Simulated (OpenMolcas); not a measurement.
Fe²⁺: multiconfigurational calculation

System: Fe²⁺, among 6 point charges of −2.2 e at 2.03 Å, octahedron (Oh), whose field is part of the energies.
Method: state-averaged SS-CASPT2, IPEA shift 0.25, imaginary shift 0.1 hartree, closed shells 3s 3p correlated, active space 6 electrons in the shell 3d, basis ANO-RCC-VDZP, DKH2 scalar Hamiltonian, spin-orbit coupling by RASSI with atomic mean-field integrals (OpenMolcas).

## The input
```
&GATEWAY
Coord
1

Fe 0.0 0.0 0.0
Basis=ANO-RCC-VDZP
Group=XYZ
NoMove
AngMom=0.0 0.0 0.0
AMFI
XField
3 Angstrom 0
2.030000 0.000000 0.000000 -2.200000
0.000000 2.030000 0.000000 -2.200000
0.000000 0.000000 2.030000 -2.200000
&SEWARD
&RASSCF
FileOrb=start.orb
Symmetry=1
Spin=5
nActEl=6 0 0
Inactive=3 6
Ras2=5 0
CIRoot=5 5 1
SDav=5
CIMx=300
Iter=120 100
PrWF=0.3
OrbListing=Nothing
MaxOrb=0
>>> COPY $Project.JobIph JOB001
&RASSCF
FileOrb=start.orb
Symmetry=1
Spin=3
nActEl=6 0 0
Inactive=3 6
Ras2=5 0
CIRoot=45 45 1
SDav=45
CIMx=300
Iter=120 100
PrWF=0.3
OrbListing=Nothing
MaxOrb=0
>>> COPY $Project.JobIph JOB002
&RASSCF
FileOrb=start.orb
Symmetry=1
Spin=1
nActEl=6 0 0
Inactive=3 6
Ras2=5 0
CIRoot=50 50 1
SDav=50
CIMx=300
Iter=120 100
PrWF=0.3
OrbListing=Nothing
MaxOrb=0
>>> COPY $Project.JobIph JOB003
&RASSI
NrOfJobIphs=3 5 45 50
1 2 3 4 5
1 2 3 4 5 6 7 8 9 10 11 12 13 14 15 16 17 18 19 20 21 22 23 24 25 26 27
28 29 30 31 32 33 34 35 36 37 38 39 40 41 42 43 44 45
1 2 3 4 5 6 7 8 9 10 11 12 13 14 15 16 17 18 19 20 21 22 23 24 25 26 27
28 29 30 31 32 33 34 35 36 37 38 39 40 41 42 43 44 45 46 47 48 49 50
IphNames
JOB001
JOB002
JOB003
EJob
SpinOrbit
DIPRint=1.0
SOCoupling=1000.0
Subsets=2
Property=9
'ANGMOM' 1 'ANGMOM' 2 'ANGMOM' 3 'MLTPL  1' 1 'MLTPL  1' 2 'MLTPL  1' 3
'AMFI' 1 'AMFI' 2 'AMFI' 3
SOProperty=3
'ANGMOM' 1 'ANGMOM' 2 'ANGMOM' 3
>>> COPY JOB001 $Project.JobIph
&CASPT2
Multistate=5 1 2 3 4 5
NoMult
Frozen=2 3
IPEA=0.25
Imaginary=0.1
MaxIter=60
WThr=0.0 0.3 0.05
PrWF=0.5
NoMix
>>> COPY JOB002 $Project.JobIph
&CASPT2
Multistate=45 1 2 3 4 5 6 7 8 9 10 11 12 13 14 15 16 17 18 19 20 21 22
23 24 25 26 27 28 29 30 31 32 33 34 35 36 37 38 39 40 41 42 43 44 45
NoMult
Frozen=2 3
IPEA=0.25
Imaginary=0.1
MaxIter=60
WThr=0.0 0.3 0.05
PrWF=0.5
NoMix
>>> COPY JOB003 $Project.JobIph
&CASPT2
Multistate=50 1 2 3 4 5 6 7 8 9 10 11 12 13 14 15 16 17 18 19 20 21 22
23 24 25 26 27 28 29 30 31 32 33 34 35 36 37 38 39 40 41 42 43 44 45 46
47 48 49 50
NoMult
Frozen=2 3
IPEA=0.25
Imaginary=0.1
MaxIter=60
WThr=0.0 0.3 0.05
PrWF=0.5
NoMix
```

The file start.orb holds starting orbitals from an earlier step. A driver script formed the levels outside the program, from RASSI's spin-orbit matrix and the CASPT2 energies (for multi-state variants, the effective Hamiltonian), averaged over the components of each term or state. The log and the time are those of the CASPT2 step.

Command:
```bash
OMP_NUM_THREADS=1 MOLCAS_MEM=1689 MOLCAS_PROJECT=a pymolcas a.inp > a.log  # once for each step of the input, in one work folder
```

## The program's output (extracts)
```
--- CASPT2 ---
Orbital specifications:
      -----------------------

      Symmetry species                           1   2
                                                ag  au
      Frozen orbitals                            2   3
      Inactive orbitals                          1   3
      Active orbitals                            5   0
      Secondary orbitals                         7  13
      Deleted orbitals                           0   0
      Number of basis functions                 15  19
Type of calculation                        SS-CASPT2
      Fock operator                              state-specific
      IPEA shift                                 0.25
      Real shift                                 0.00
      Imaginary shift                            0.10
      The input orbitals will be transformed to quasi-canonical
Reference energy:       -1277.4220573364
      E2 (Non-variational):      -0.3444423158
      Shift correction:          -0.0001744181
      E2 (Variational):          -0.3446167339
      Total energy:           -1277.7666740703
      Residual norm:              0.0000008609
      Reference weight:           0.93864
      Contributions to the CASPT2 correlation energy
      Active & Virtual Only:         -0.1138723999
      One Inactive Excited:          -0.1584740655
      Two Inactive Excited:          -0.0720958503
Reference energy:       -1277.4220573364
      E2 (Non-variational):      -0.3444423523
      Shift correction:          -0.0001743231
      E2 (Variational):          -0.3446166754
      Total energy:           -1277.7666740118
      Residual norm:              0.0000009542
      Reference weight:           0.93864
      Contributions to the CASPT2 correlation energy
      Active & Virtual Only:         -0.1138723466
      One Inactive Excited:          -0.1584741364
      Two Inactive Excited:          -0.0720958693
::    CASPT2 Root  1     Total energy:  -1277.76667407
::    CASPT2 Root  2     Total energy:  -1277.76667401
::    CASPT2 Root  3     Total energy:  -1277.76667017
::    CASPT2 Root  4     Total energy:  -1277.72801642
::    CASPT2 Root  5     Total energy:  -1277.72801292
--- CASPT2 ---
Orbital specifications:
      -----------------------

      Symmetry species                           1   2
                                                ag  au
      Frozen orbitals                            2   3
      Inactive orbitals                          1   3
      Active orbitals                            5   0
      Secondary orbitals                         7  13
      Deleted orbitals                           0   0
      Number of basis functions                 15  19
Type of calculation                        SS-CASPT2
      Fock operator                              state-specific
      IPEA shift                                 0.25
      Real shift                                 0.00
      Imaginary shift                            0.10
      The input orbitals will be transformed to quasi-canonical
Reference energy:       -1277.3346255471
      E2 (Non-variational):      -0.3520571515
      Shift correction:          -0.0001663900
      E2 (Variational):          -0.3522235415
      Total energy:           -1277.6868490886
      Residual norm:              0.0000003221
      Reference weight:           0.93871
      Contributions to the CASPT2 correlation energy
      Active & Virtual Only:         -0.1169297363
      One Inactive Excited:          -0.1624788163
      Two Inactive Excited:          -0.0726485989
Reference energy:       -1277.3346255471
      E2 (Non-variational):      -0.3520202669
      Shift correction:          -0.0001662376
      E2 (Variational):          -0.3521865045
      Total energy:           -1277.6868120516
      Residual norm:              0.0000003166
      Reference weight:           0.93873
      Contributions to the CASPT2 correlation energy
      Active & Virtual Only:         -0.1169081954
      One Inactive Excited:          -0.1624701813
      Two Inactive Excited:          -0.0726418902
::    CASPT2 Root  1     Total energy:  -1277.68684909
::    CASPT2 Root  2     Total energy:  -1277.68681205
::    CASPT2 Root  3     Total energy:  -1277.68685123
::    CASPT2 Root  4     Total energy:  -1277.67821865
::    CASPT2 Root  5     Total energy:  -1277.67826199
::    CASPT2 Root  6     Total energy:  -1277.67889920
::    CASPT2 Root  7     Total energy:  -1277.66823693
::    CASPT2 Root  8     Total energy:  -1277.66819818
::    CASPT2 Root  9     Total energy:  -1277.66727905
::    CASPT2 Root 10     Total energy:  -1277.65644515
::    CASPT2 Root 11     Total energy:  -1277.65682549
::    CASPT2 Root 12     Total energy:  -1277.65789112
::    CASPT2 Root 13     Total energy:  -1277.65789268
::    CASPT2 Root 14     Total energy:  -1277.65767881
::    CASPT2 Root 15     Total energy:  -1277.65731235
::    CASPT2 Root 16     Total energy:  -1277.65718218
::    CASPT2 Root 17     Total energy:  -1277.65728878
::    CASPT2 Root 18     Total energy:  -1277.64415558
::    CASPT2 Root 19     Total energy:  -1277.64233575
::    CASPT2 Root 20     Total energy:  -1277.64234176
::    CASPT2 Root 21     Total energy:  -1277.64230899
::    CASPT2 Root 22     Total energy:  -1277.63310440
::    CASPT2 Root 23     Total energy:  -1277.63310527
::    CASPT2 Root 24     Total energy:  -1277.63304514
::    CASPT2 Root 25     Total energy:  -1277.62738127
::    CASPT2 Root 26     Total energy:  -1277.62719868
::    CASPT2 Root 27     Total energy:  -1277.61806224
::    CASPT2 Root 28     Total energy:  -1277.60175063
::    CASPT2 Root 29     Total energy:  -1277.60175828
::    CASPT2 Root 30     Total energy:  -1277.60175858
--- CASPT2 ---
Orbital specifications:
      -----------------------

      Symmetry species                           1   2
                                                ag  au
      Frozen orbitals                            2   3
      Inactive orbitals                          1   3
      Active orbitals                            5   0
      Secondary orbitals                         7  13
      Deleted orbitals                           0   0
      Number of basis functions                 15  19
Type of calculation                        SS-CASPT2
      Fock operator                              state-specific
      IPEA shift                                 0.25
      Real shift                                 0.00
      Imaginary shift                            0.10
      The input orbitals will be transformed to quasi-canonical
Reference energy:       -1277.3043396471
      E2 (Non-variational):      -0.3523085053
      Shift correction:          -0.0001530483
      E2 (Variational):          -0.3524615536
      Total energy:           -1277.6568012008
      Residual norm:              0.0000002588
      Reference weight:           0.94019
      Contributions to the CASPT2 correlation energy
      Active & Virtual Only:         -0.1183163765
      One Inactive Excited:          -0.1611798939
      Two Inactive Excited:          -0.0728122349
Reference energy:       -1277.2883666812
      E2 (Non-variational):      -0.3519611412
      Shift correction:          -0.0001600528
      E2 (Variational):          -0.3521211940
      Total energy:           -1277.6404878752
      Residual norm:              0.0000002954
      Reference weight:           0.93920
      Contributions to the CASPT2 correlation energy
      Active & Virtual Only:         -0.1158370018
      One Inactive Excited:          -0.1665411242
      Two Inactive Excited:          -0.0695830152
::    CASPT2 Root  1     Total energy:  -1277.65680120
::    CASPT2 Root  2     Total energy:  -1277.64048788
::    CASPT2 Root  3     Total energy:  -1277.64054863
::    CASPT2 Root  4     Total energy:  -1277.64054535
::    CASPT2 Root  5     Total energy:  -1277.62611907
::    CASPT2 Root  6     Total energy:  -1277.62618831
::    CASPT2 Root  7     Total energy:  -1277.62618721
::    CASPT2 Root  8     Total energy:  -1277.61760391
::    CASPT2 Root  9     Total energy:  -1277.61710455
::    CASPT2 Root 10     Total energy:  -1277.61803621
::    CASPT2 Root 11     Total energy:  -1277.60572726
::    CASPT2 Root 12     Total energy:  -1277.60592186
::    CASPT2 Root 13     Total energy:  -1277.60592233
::    CASPT2 Root 14     Total energy:  -1277.60174508
::    CASPT2 Root 15     Total energy:  -1277.60717468
::    CASPT2 Root 16     Total energy:  -1277.60671606
::    CASPT2 Root 17     Total energy:  -1277.60671955
::    CASPT2 Root 18     Total energy:  -1277.58678074
::    CASPT2 Root 19     Total energy:  -1277.58700728
::    CASPT2 Root 20     Total energy:  -1277.58502690
::    CASPT2 Root 21     Total energy:  -1277.58502679
::    CASPT2 Root 22     Total energy:  -1277.58585646
::    CASPT2 Root 23     Total energy:  -1277.59476696
::    CASPT2 Root 24     Total energy:  -1277.59516213
::    CASPT2 Root 25     Total energy:  -1277.59516167
::    CASPT2 Root 26     Total energy:  -1277.57326970
::    CASPT2 Root 27     Total energy:  -1277.56475283
::    CASPT2 Root 28     Total energy:  -1277.56498215
::    CASPT2 Root 29     Total energy:  -1277.55618382
::    CASPT2 Root 30     Total energy:  -1277.54650394
```

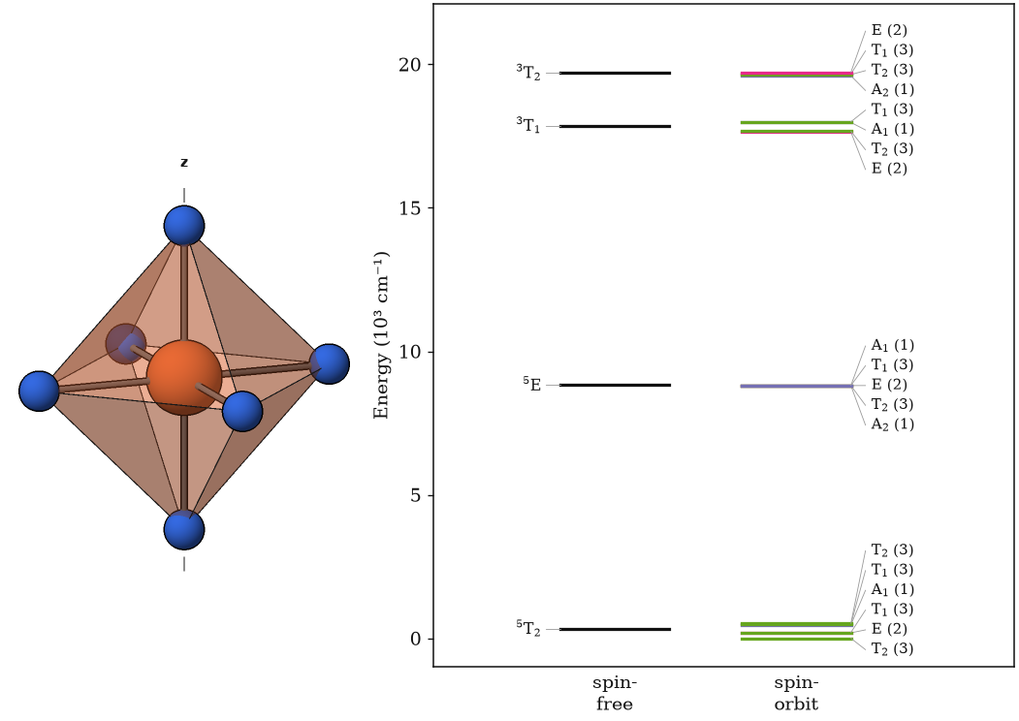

Fig. 1: Fe²⁺ (3d⁶) among 6 point charges of −2.2 e at 2.03 Å, arranged as: octahedron (Oh), with its levels. Labels give the representation in O, Td, D4 or D3 as the site allows (double group for half-integer spin) where it could be assigned and, in brackets, the degeneracy; spin-free states, where drawn, share the zero of the spin-orbit levels. The ground level is T₂, 3-fold degenerate, 100 % from states of spin multiplicity 5. The next level lies at 192 cm⁻¹ (E). The lowest spin-free state is ⁵T₂, from the free-ion D term; of the same spin there follows at 8,480 cm⁻¹ (⁵E) above it.

## Results in brief

- outcome: converged; degenerate states are split by up to 303 cm⁻¹
- energy of the lowest spin-free term: −1277.76667 hartree
- energy of the lowest spin-orbit level: −1277.76822 hartree
- CASPT2 correlation energy: −0.3446 hartree
- largest spread among components of a term: 303.3 cm⁻¹
- lowest reference weight: 0.926
- hardware: 1 CPU thread, shared host
- wall time: 5.4 s

## Remarks

The components of ³T2, which symmetry makes degenerate, are split by 303 cm⁻¹ in CASPT2, and those of 15 more by over 50 cm⁻¹. This is an artefact; the levels of such states rest on averages and are uncertain by about as much. Limits: point charges lack covalency, field too small at true ligand charges; small active space favours high spin, ground spin may be wrong.
